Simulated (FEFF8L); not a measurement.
# Nb₃Cl₈: extended fine structure at the Cl K edge

Nb₃Cl₈ (space group P3̄m1, No. 164); a = 6.801 Å and c = 12.768 Å. The EXAFS of one Cl site was computed with FEFF from the structure: scattering paths within 5.5 Å, amplitude factor 1. Left: the oscillations, weighted by k². Right: the size of their Fourier transform over k from 3 to 11.5 1/Å. Ticks at the foot mark the neighbours' distances.

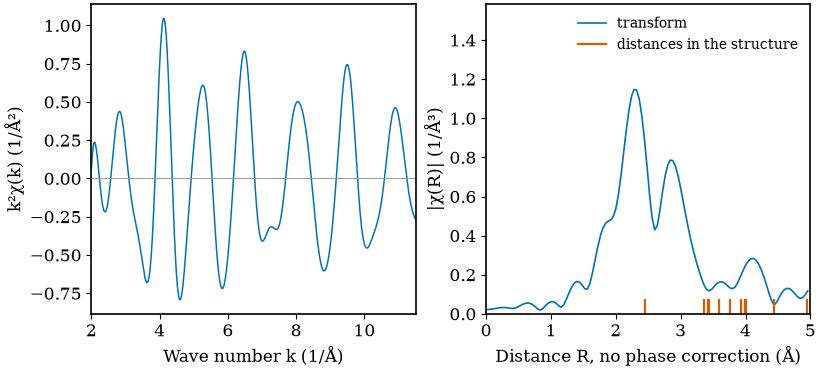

The nearest neighbours are two Nb at 2.45 Å, six Cl at 3.36 to 3.44 Å, two Cl at 3.59 Å and two Cl at 3.75 Å. The transform's peaks needn't stand at these distances: no phase correction is made, shells interfere, scattering over several neighbours adds peaks of its own, and a heavy neighbour alone can give two peaks. The crystal has four inequivalent Cl sites, over which a measurement averages. The damping is that of 150 K in a Debye model with an assumed Debye temperature of 320 K. As all pairs share one Debye temperature, stiff bonds come out too soft and soft ones too stiff. The cell comes from a calculation, not from diffraction.

Measured cost of this study's runs, whether or not they are used above (FEFF8L, Nb3Cl8, core hole full), all on 1 thread of Arm Neoverse N1, shared host:

| run | wall time |
| --- | --- |
| EXAFS paths | 14 s |
| EXAFS from stored paths | 0.22 s |

Each time is that of one step. Some steps read the files of earlier runs, which need not all be listed here.
